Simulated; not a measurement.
# Be3N2 (P6_3/mmc): V_N-V_Be, q = +2, part 2 of 2

How does the lattice of Be3N2 (P6_3/mmc) respond to V_N-V_Be at charge +2, and which states lie at the filling edge? The model is a cell of 120 host atoms with 1 N and 1 Be taken out.

Plane-wave PAW DFT, PBEsol and r2SCAN; relaxation and single points of a defect supercell at fixed charge in a uniform background.

So far: The starting structure; Geometry, PBEsol.

**2. Geometry, PBEsol (continued)**

Level of this step: plane-wave PAW DFT, PBEsol; relaxation of all atoms of a defect supercell at fixed charge in a uniform background.

Relaxation path:

| step | energy less that of the first step (eV) | largest force component (eV/Å) |
| --- | --- | --- |
| 1 | 0.0000 | 2.0870 |
| 2 | -2.7069 | 1.7095 |
| 3 | -4.9853 | 0.6213 |
| 4 | -5.2803 | 0.6089 |
| 5 | -5.5408 | 0.2623 |
| 6 | -5.5676 | 0.2211 |
| 7 | -5.5754 | 0.2390 |
| 8 | -5.5453 | 0.6942 |
| 9 | -5.5820 | 0.0746 |
| 10 | -5.5823 | 0.0380 |
| 11 | -5.5824 | 0.0051 |

Relaxation step 8 was tried and not accepted.

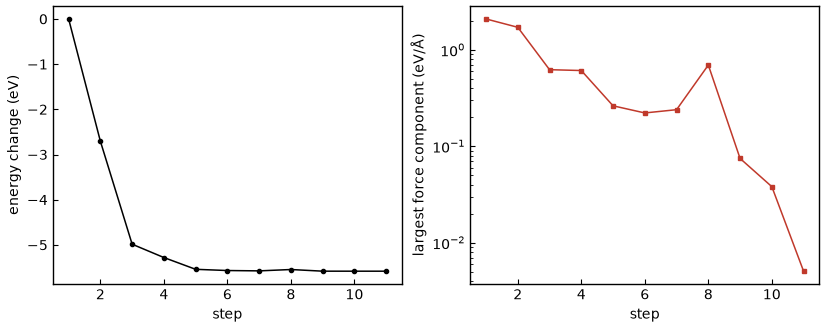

Energy and largest force along the relaxation.

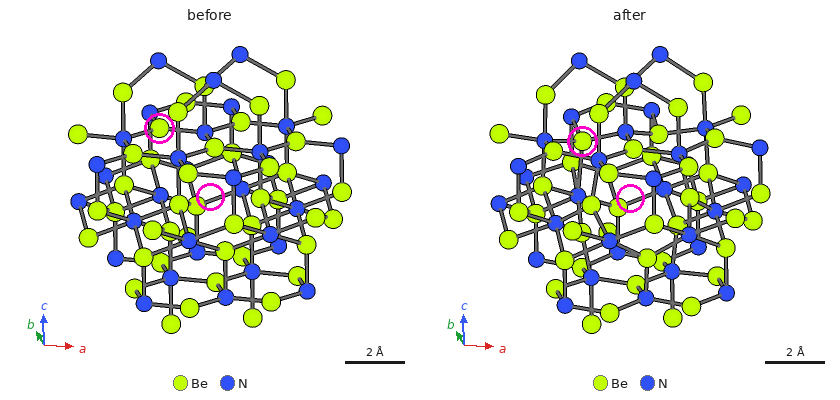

Before and after: the atoms that start within 5 Å of the centre. Be48, which moves most, is ringed if it is among them. A ring with no atom in it marks the empty centre.

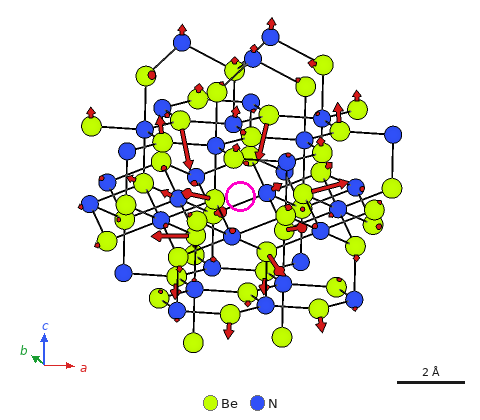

Displacements in the relaxation from the typed sites near the centre, exaggerated, the mean shift taken out; the longest in the cell stands for 0.38 Å. A ring marks the centre wherever it is empty.

The atoms that moved most (Å, from the sites as typed, ahead of the random displacement, the mean shift of all atoms taken out):

| atom | dx | dy | dz | length |
| --- | --- | --- | --- | --- |
| Be48 | 0.096 | 0.016 | -0.369 | 0.382 |
| Be100 | -0.090 | 0.355 | -0.051 | 0.370 |
| Be42 | -0.351 | -0.104 | -0.049 | 0.370 |
| Be70 | 0.305 | -0.176 | -0.099 | 0.366 |
| Be6 | -0.035 | -0.345 | 0.108 | 0.363 |
| Be106 | -0.011 | -0.101 | -0.342 | 0.357 |
| Be94 | 0.275 | 0.200 | 0.108 | 0.356 |
| Be99 | 0.198 | -0.114 | 0.075 | 0.241 |

The largest force component ends at 0.0051 eV/Å, within the tolerance of 0.02 eV/Å. The energy fell by 5.58 eV, counted from the randomly displaced start.

Neighbours of the ideal centre at the end:

| atom | distance (Å) |
| --- | --- |
| Be100 | 2.076 |
| Be42 | 2.078 |
| Be105 | 2.202 |
| N54 | 2.283 |
| N111 | 2.286 |
| N116 | 2.303 |
| Be99 | 2.469 |
| Be94 | 2.527 |
| Be6 | 2.535 |

**3. Levels and charges at this geometry**

Defect states can disperse in a cell of this size, so the energy is taken again at a 2×2×2 shifted mesh, on the relaxed structure. This run also reports how far each state near the gap is spread, and the spin density at the nuclei.

The sampling is now a 2×2×2 shifted mesh.

qp2_M1.point/input.yaml

```yaml
crystal:
  checkpoint: "../qp2_M1.relax.run"
  host: checkpoint
total_charge: 2
basis:
  ecutwfc: 420
  xc_grid: 2
hamiltonian:
  xc: pbesol
kpoints:
  mp_grid: { grid: [2, 2, 2], shift: [0.5, 0.5, 0.5] }
magnetization:
  spin_polarized: true
  initial_magnetization: 1
  spin_locking: { lock_magnetization: hard }
scf:
  occupations: { method: fermi_dirac, width: 0.01 }
  max_iter: 80
output:
  forces: true
  eigenvalues: true
  charged_corrections:
    epsilon: [4.54, 4.54, 5.47]
    static_epsilon: [11.71, 11.71, 32.82]
    defect_position: [0.5, 0.583333, 0.539123]
  eigenstates: { localisation: true }
  populations: true
  efg: {}
checkpoint:
  read: "../qp2_M1.relax.run"
  write: "../qp2_M1.point.run"
  compress: false
  write_wavefunctions: false
  write_every: 100000
```

Command:

```
$ dft run input.yaml --threads 4 --pin off --max-ram 7536MiB --backend cpu --events-out ev --progress --plain --runs-dir out
```

Numbers of over 12 decimals in the logs are rounded to 6 here.

The program printed:

```text
[...]
crystal.checkpoint: the structure is that of <dir>, a `relax` run, at its step 11: its result, under pbesol at a charge of 2 e; 118 atoms read, 0 with a starting moment; crystal.structure_sha256 for this input is
[...]
Crystal: 118 atoms, lattice volume = 812.349 Å³
Basis set: ecut = 420 eV, 15933 PW (Γ), exchange–correlation on 144×144×144 points (8 copies of the dense FFT grid, shifted against one another)
Bands: 306, of which v1, the nominal top of the filled ones, is band 188 counted from 1 (187 counted from 0)
Symmetry: 1 space group operations
[...]
k-points: 4 of 8 (time reversal used)
[...]
Stability of the state it starts from, as read at its close in the collinear treatment: not read negative (Ritz values of 1 − χ₀K, real part plus size of imaginary part, from 1.2 to 2.2, by its mixing steps under no symmetry); [...]
Starting moments: Σ|m| = 1 μB on 118 of 118 sites; this step starts from the density that it was given
[...]
iter 1 solved again at ethr=3.98e-6 eV; its pass at ethr=3.10e-3 eV (dr2=1.49e-2 eV) is discarded
[...]
SCF iter   9: F=-24348.328344 eV  HF=-24348.328344 eV  |F-HF|=7.53e-10  |Δ(HF+E_count)|=  1.42e-10  Δρ=3.03e-7 (↑2.53e-7 ↓3.03e-7)  dr2=2.42e-9  dr2_m=1.73e-10  M=1.000 μB ∫|m|=1.079 μB  ethr=6.72e-12  ⟨swp⟩=2.8  Hψ=4016  notcnv=0
SCF 1 converged in 9 iterations: F = -24348.328344 eV  dr2 = 2.42e-9
[...]
SCF converged after 9 iterations
[...]
Magnetization: 1.0000 μB (188.0000 up, 187.0000 down)
Absolute magnetization: 1.0800 μB (∫|ρ↑−ρ↓|, with the PAW one-centre terms)
[...]
Per-site moments (μB) at R_I (Å): [(-4.3812134413341426e-5, 0.688482), (-4.845523713786326e-6, 0.684461), (-1.430285364269937e-5, 0.687373), [... 115 left out ...]
Free energy (F): -24348.328344 eV
[...]
Internal energy: -24348.322435 eV  (E = F + TS)
E sigma→0 (E₀):  -24348.325390 eV
Entropy (-TS):   -0.005909 eV (-0.050 meV/atom)
Fermi energy:    7.617516 (↑ 8.567401, ↓ 7.617270) eV
[...]
--- Forces (eV/Å), atoms counted from 1 ---
  atom   1  Be    -0.00802232     0.01445850    -0.00274738
  atom   2  Be    -0.00362403     0.00897997    -0.00373875
  [... 3 atoms left out ...]
  atom   6  Be     0.00722262    -0.01241543    -0.01397515
  [... 35 atoms left out ...]
  atom  42  Be    -0.01390738     0.00214840     0.00939607
  [... 5 atoms left out ...]
  atom  48  Be    -0.09527963     0.24226580     0.02759139
  [... 5 atoms left out ...]
  atom  54  N      0.02965594    -0.02648549    -0.01152784
  [... 39 atoms left out ...]
  atom  94  Be    -0.00050422     0.01695371     0.01868570
  [... 4 atoms left out ...]
  atom  99  Be     0.00740701     0.02914736     0.01312455
  atom 100  Be    -0.00582256     0.02431372     0.01720621
  [... 4 atoms left out ...]
  atom 105  Be    -0.04430198     0.17276412     0.00545559
  [... 5 atoms left out ...]
  atom 111  N     -0.00447421    -0.00407401    -0.02905015
  [... 4 atoms left out ...]
  atom 116  N      0.10786562    -0.27762440     0.03468364
  [... 2 atoms left out ...]
  max |Σ_I F_I| component: 1.37e-5 eV/Å
--- PAW observables at the nuclei: V_zz in 10²¹ V/m², potentials from the cell's mean, atoms counted from 1 ---
  [... 10 lines on atoms farther from the defect left out ...]
  atom   6  Be V_zz =    +1.186724   η = 0.2984   by run symmetry: allowed
            electrostatic potential = -243.466588 V   contact ρ = 236.065207 e/Å³   contact ρ_s (e/Å³): all electrons -0.001415, valence -0.001159
  [... 70 lines on atoms farther from the defect left out ...]
  atom  42  Be V_zz =    +1.168599   η = 0.4097   by run symmetry: allowed
[...]
atom  48  Be V_zz =    +0.714141   η = 0.4125   by run symmetry: allowed
[...]
atom  54  N  V_zz =    -0.941919   η = 0.5810   by run symmetry: allowed
[...]
atom  94  Be V_zz =    +1.191548   η = 0.3086   by run symmetry: allowed
[...]
atom  99  Be V_zz =    +0.587938   η = 0.3689   by run symmetry: allowed
[...]
atom 100  Be V_zz =    +1.168185   η = 0.4191   by run symmetry: allowed
[...]
atom 105  Be V_zz =    +1.333939   η = 0.3660   by run symmetry: allowed
[...]
atom 111  N  V_zz =    -1.003257   η = 0.6966   by run symmetry: allowed
[...]
atom 116  N  V_zz =    +2.022584   η = 0.9686   by run symmetry: allowed
[...]
F Makov-Payne    = n/a  (the rows are of the electrons' constant alone; dft place-levels tells what screens the charge)
[...]
--- Band table (eV; the first three rows and the last of 8) ---
[...]
[... further k-points left out ...]
--- Löwdin populations: 118 sites ---
  site symbol       q [e]    m [muB]
     0     Be      0.5190    -0.0003
     1     Be      0.5188    -0.0002
  [... 3 atoms left out ...]
     5     Be      0.5238    -0.0002
  [... 35 atoms left out ...]
    41     Be      0.5194     0.0001
  [... 5 atoms left out ...]
    47     Be      0.5085    -0.0023
  [... 5 atoms left out ...]
    53      N      6.7876     0.0084
  [... 39 atoms left out ...]
    93     Be      0.5239    -0.0003
  [... 4 atoms left out ...]
    98     Be      0.5173    -0.0003
    99     Be      0.5192    -0.0001
  [... 4 atoms left out ...]
   104     Be      0.5259    -0.0023
  [... 5 atoms left out ...]
   110      N      6.7872     0.0104
  [... 4 atoms left out ...]
   115      N      6.7644     0.2049
  [... 2 atoms left out ...]
  spilling = 0.048673 (of n_electrons = 375.000000)
```

It took 4.1 min on 4 threads of Arm Neoverse V1, shared host; peak memory 5.1 GiB.

The column dr2 measures how far the density is from self-consistency, as an energy; F and HF (Harris–Foulkes) agree once it is small.

Under PBEsol at a 2×2×2 shifted mesh the largest force component on this structure is 0.28 eV/Å, so it isn't at rest in these settings.

From eigenstates.tsv, first k-point; energies on the run's zero. The participation number counts the atoms that a state is spread over, of 118; bands count from 0.

| spin | band | energy (eV) | occupation | participation | largest share on | share |
| --- | --- | --- | --- | --- | --- | --- |
| down | 181 | 7.017 | 1.00 | 50.0 | N87 | 0.06 |
| down | 182 | 7.060 | 1.00 | 44.4 | N116 | 0.08 |
| down | 183 | 7.173 | 1.00 | 50.9 | N116 | 0.06 |
| down | 184 | 7.184 | 1.00 | 49.3 | N89 | 0.05 |
| down | 185 | 7.285 | 1.00 | 33.8 | N116 | 0.12 |
| down | 186 | 7.319 | 1.00 | 21.3 | N116 | 0.17 |
| down | 187 | 7.635 | 0.14 | 21.8 | N116 | 0.15 |
| down | 188 | 9.674 | 0.00 | 17.8 | Be70 | 0.11 |
| down | 189 | 11.762 | 0.00 | 44.0 | Be100 | 0.07 |
| down | 190 | 12.098 | 0.00 | 87.3 | Be104 | 0.03 |
| down | 191 | 12.152 | 0.00 | 96.0 | Be18 | 0.02 |
| up | 182 | 7.017 | 1.00 | 45.7 | N116 | 0.09 |
| up | 183 | 7.120 | 1.00 | 46.2 | N116 | 0.09 |
| up | 184 | 7.145 | 1.00 | 48.5 | N113 | 0.05 |
| up | 185 | 7.203 | 1.00 | 34.1 | N116 | 0.12 |
| up | 186 | 7.257 | 1.00 | 33.0 | N116 | 0.11 |
| up | 187 | 7.505 | 1.00 | 40.7 | N116 | 0.08 |
| up | 188 | 9.668 | 0.00 | 17.7 | Be70 | 0.11 |
| up | 189 | 11.758 | 0.00 | 44.0 | Be100 | 0.07 |
| up | 190 | 12.095 | 0.00 | 87.2 | Be104 | 0.03 |
| up | 191 | 12.147 | 0.00 | 96.1 | Be18 | 0.02 |
| up | 192 | 12.218 | 0.00 | 72.1 | Be42 | 0.05 |

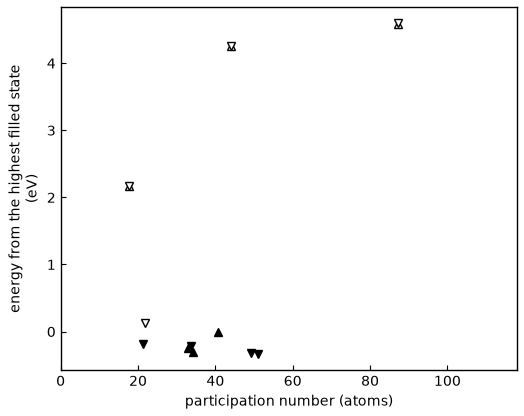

States next to the filling edge at the first k-point: energy against spread. Filled marks are occupied, open marks empty; triangles up and down are the spins.

Löwdin populations of the atoms near the centre, and their excess over far atoms of the same element, which can also hold differences between inequivalent host sites (the log counts sites from 0):

| atom | distance from the centre (Å) | electrons | excess |
| --- | --- | --- | --- |
| Be100 | 2.08 | 0.519 | 0.001 |
| Be42 | 2.08 | 0.519 | 0.001 |
| Be105 | 2.20 | 0.526 | 0.008 |
| N54 | 2.28 | 6.788 | -0.023 |
| N111 | 2.29 | 6.787 | -0.024 |
| N116 | 2.30 | 6.764 | -0.047 |
| Be99 | 2.47 | 0.517 | -0.001 |
| Be94 | 2.53 | 0.524 | 0.006 |

The largest moments in the atoms' spheres: N116 0.12, N118 0.06, N60 0.05, N89 0.04, N59 0.03, N117 0.03 μB.

Contact couplings A = (2/3) μ0 ge μB gN μN ρs / (2S h), for each element's most abundant magnetic isotope:

| atom | isotope | distance from the centre (Å) | contact spin density (e/Å³) | A (MHz) |
| --- | --- | --- | --- | --- |
| N118 | 14N | 3.60 | 0.0456 | 2.2 |
| N116 | 14N | 2.30 | 0.0439 | 2.1 |
| Be106 | 9Be | 2.68 | -0.0160 | 1.5 |
| N60 | 14N | 4.06 | 0.0252 | 1.2 |
| N89 | 14N | 4.08 | 0.0233 | 1.1 |
| Be96 | 9Be | 3.86 | -0.0110 | 1.0 |
| Be107 | 9Be | 3.69 | -0.0109 | 1.0 |
| Be76 | 9Be | 4.59 | -0.00998 | 0.9 |
| N117 | 14N | 2.97 | 0.0191 | 0.9 |
| N59 | 14N | 3.59 | 0.0180 | 0.9 |

**4. Single point on the relaxed structure, r2SCAN**

r2SCAN on the same structure is run to see how far the result rests on the functional, though not on the errors that semilocal functionals share; the sampling changes too, to one point at (¼, ¼, ¼), so differences hold both changes. This run also reports how far each state near the gap is spread, and the spin density at the nuclei.

The sampling is now one point at (¼, ¼, ¼).

qp2_M1.r2scan/input.yaml

```yaml
crystal:
  checkpoint: "../qp2_M1.relax.run"
  host: checkpoint
total_charge: 2
basis:
  ecutwfc: 500
  xc_grid: 2
hamiltonian:
  xc: r2scan
kpoints:
  mp_grid: { grid: [1, 1, 1], shift: [0.25, 0.25, 0.25] }
magnetization:
  spin_polarized: true
  initial_magnetization: 1
  spin_locking: { lock_magnetization: hard }
scf:
  occupations: { method: fermi_dirac, width: 0.01 }
  max_iter: 80
output:
  forces: true
  eigenvalues: true
  charged_corrections:
    epsilon: [4.54, 4.54, 5.47]
    static_epsilon: [11.71, 11.71, 32.82]
    defect_position: [0.5, 0.583333, 0.539123]
  eigenstates: { localisation: true }
  populations: true
  efg: {}
  band_densities: [{ bands: [v1, v1] }, { bands: [c1, c1] }]
  write_density: true
  write_potential: true
  volumetric_format: npy
checkpoint:
  write: "../qp2_M1.r2scan.run"
  compress: false
  write_wavefunctions: false
  write_every: 100000
```

The program printed:

```text
[...]
Warning: This run holds its total moment fixed (magnetization.spin_locking.lock_magnetization: hard) and mixes its density by anderson or broyden (scf.mixing.algorithm, typed or taken by auto). [...]
[...]
Crystal: 118 atoms, lattice volume = 812.349 Å³
Basis set: ecut = 500 eV, 20549 PW (Γ), exchange–correlation on 144×144×144 points (8 copies of the dense FFT grid, shifted against one another)
Bands: 306, of which v1, the nominal top of the filled ones, is band 188 counted from 1 (187 counted from 0)
Symmetry: 1 space group operations
[...]
k-points: 1
[...]
Starting moments: Σ|m| = 1 μB on 118 of 118 sites
[...]
--- Löwdin populations: 118 sites ---
  site symbol       q [e]    m [muB]
     0     Be      0.5028    -0.0003
     1     Be      0.5028    -0.0003
[...]
5     Be      0.5077    -0.0002
[...]
41     Be      0.5037    -0.0000
[...]
47     Be      0.4915    -0.0043
[...]
53      N      6.8412     0.0072
[...]
93     Be      0.5081    -0.0004
[...]
98     Be      0.5002    -0.0005
    99     Be      0.5036    -0.0004
  [... 4 atoms left out ...]
   104     Be      0.5084    -0.0039
  [... 5 atoms left out ...]
   110      N      6.8389     0.0125
  [... 4 atoms left out ...]
   115      N      6.7900     0.2512
  [... 2 atoms left out ...]
  spilling = 0.045302 (of n_electrons = 375.000000)
--- Band densities, each state counted as filled ---
  window                                       electrons  max residual (eV)  cut levels
  bands: [v1, v1]                    1.000000 + 1.000000             9.2e-5           0
  bands: [c1, c1]                    1.000000 + 1.000000             4.5e-4           0
[key lines of the parts left out:]
SCF converged after 17 iterations
Magnetization: 1.0000 μB (188.0000 up, 187.0000 down)
Free energy (F): -24866.042227 eV
Fermi energy:    7.429934 (↑ 8.668279, ↓ 7.359018) eV
```

Elapsed: 2.3 min, on 4 threads; peak memory 3.5 GiB; 9 min of CPU time.

Under r2SCAN at one point at (¼, ¼, ¼) the largest force component on this structure is 0.10 eV/Å.

Under r2SCAN at one point at (¼, ¼, ¼), the highest filled state is spin up, spread over 56 of 118 atoms, and the lowest empty one, 0.23 eV above it, is spin down, spread over 19 of 118 atoms.

The largest moments in the atoms' spheres: N116 0.15, N118 0.07, N60 0.06, N89 0.05, N117 0.03, N58 0.03 μB.

Contact couplings A = (2/3) μ0 ge μB gN μN ρs / (2S h), for each element's most abundant magnetic isotope:

| atom | isotope | distance from the centre (Å) | contact spin density (e/Å³) | A (MHz) |
| --- | --- | --- | --- | --- |
| N116 | 14N | 2.30 | 0.162 | 7.8 |
| N118 | 14N | 3.60 | 0.114 | 5.5 |
| N60 | 14N | 4.06 | 0.0749 | 3.6 |
| Be106 | 9Be | 2.68 | -0.0374 | 3.5 |
| N89 | 14N | 4.08 | 0.0613 | 2.9 |

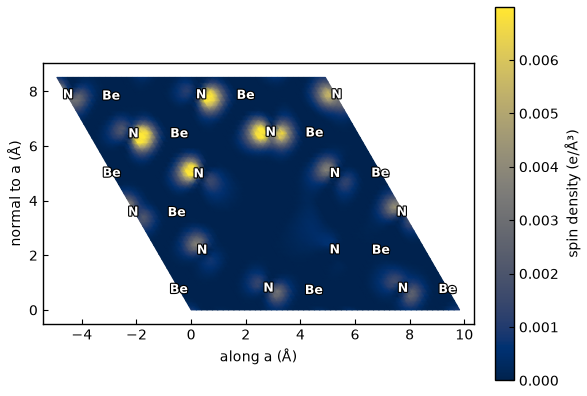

Spin density in the ab plane at fractional z = 0.539, through the centre, with atoms of Be and N within 0.45 Å of it.

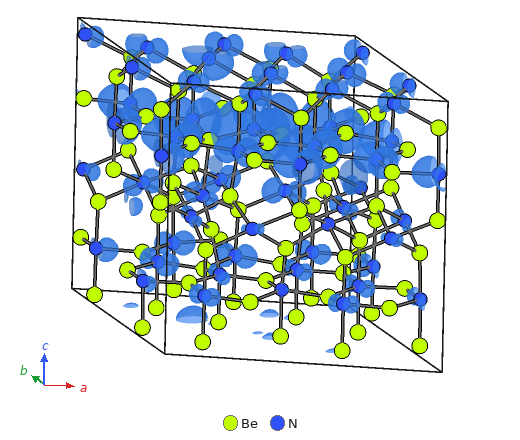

Surface of spin density = 0.0051 e/Å³, which holds about 70 % of the integral of its size.

From the caveats of place-levels on the PBEsol run of this state at a 2×2×2 shifted mesh, each cut to its opening words:

- charge +2 (1 μB): it parts from the run at its places by a charge that spreads by about 2 Å along one vector (1.5 Å or more is wide), by its potential at epsilon [4.54, 4.54, [...]
- charge +2 (1 μB): a band-filling correction moves a carrier to the host's band edge, which changes its energy by -0.308 eV
- charge +2 (1 μB): the far atoms show a dipole or second moment of the defect's charge, for which the correction takes or leaves out 0.785 eV: further moments aren't read, and [...]

**5. Results**

| Property | Result |
| --- | --- |
| charge | +2 |
| total moment | 1.00 μB, locked in the input |
| energy gained in the first finished relaxation of this state as set up | 5.58 eV, from the randomly displaced start |
| largest displacement from the ideal sites (PBEsol) | 0.38 Å |
| atoms nearest to the centre (PBEsol) | Be 2.08, Be 2.08, Be 2.20, N 2.28, N 2.29, N 2.30 Å |
| states at the filling edge (PBEsol, 2×2×2 shifted mesh) | filled in part |
| largest moment in an atom's sphere (PBEsol, 2×2×2 shifted mesh) | 0.12 μB on N116 |
| highest filled state at the first k-point (r2SCAN, one point at (¼, ¼, ¼)) | spin up, spread over 56 of 118 atoms |
| lowest empty state at the first k-point (r2SCAN, one point at (¼, ¼, ¼)) | 0.23 eV above it, spin down, spread over 19 of 118 atoms |
| largest moment in an atom's sphere (r2SCAN, one point at (¼, ¼, ¼)) | 0.15 μB on N116 |

What this shows: At charge +2 the cell relaxes by 5.58 eV from its start (a figure that depends in part on that start) in its first finished relaxation; after the last one (PBEsol) atoms stand up to 0.38 Å from the ideal sites; at the first k-point (r2SCAN, one point at (¼, ¼, ¼)) the highest filled state is spread over 56 of 118 atoms and the lowest empty one lies 0.23 eV above it. place-levels (PBEsol) holds charge +2 at 1 μB, and puts (+2/+1) at -0.04 eV (with band filling) above the valence top, with a gap of 3.25 eV. The energy fell by 5.582 eV from the randomly displaced start; against the sites as typed, Be48 ends farthest off, by 0.38 Å, once the mean shift is taken out. Under PBEsol at a 2×2×2 shifted mesh the largest force component on this structure is 0.28 eV/Å, so it isn't at rest in these settings. Against a neutral run at the same places, place-levels reads the difference in charge as wide (1.95 Å where it is widest against the cell, wide from 1.47 Å); the carrier so read can be that of either run. Under PBEsol at a 2×2×2 shifted mesh, some levels at the filling edge are filled in part, under a smearing of 0.01 eV. Under PBEsol at a 2×2×2 shifted mesh, the place-levels run that reads this state adds a band-filling term of -0.31 eV, which it does where it finds carriers beyond a band edge of the host. Under PBEsol the spin or a carrier reads as spread out; as far as it is, those hyperfine couplings shrink as the cell grows and aren't those of a centre alone. Under r2SCAN at one point at (¼, ¼, ¼), the place-levels run that reads this state adds a band-filling term of -0.28 eV, which it does where it finds carriers beyond a band edge of the host. Keep in mind (PBEsol results): PBEsol makes the gap too small and tends to spread out bound carriers; force components of up to 0.28 eV/Å remain in a run at the final settings.

[Logs are printed without paths, hosts, clocks, repeated set-up lines and the standing remarks that a program may print on its own settings, such as how far it seeks lower states.]

[Hosts, paths, dates, database ids (printed as entryN), source tags and the programs' standing remarks are cut or masked in the printed files.]

[A defect's name tells the site on which it was built; relaxed atoms can leave that site.]

[For some hosts the program warned that the k-mesh of the response run may be too coarse for force constants and the static dielectric constant; such warnings are not shown here.]
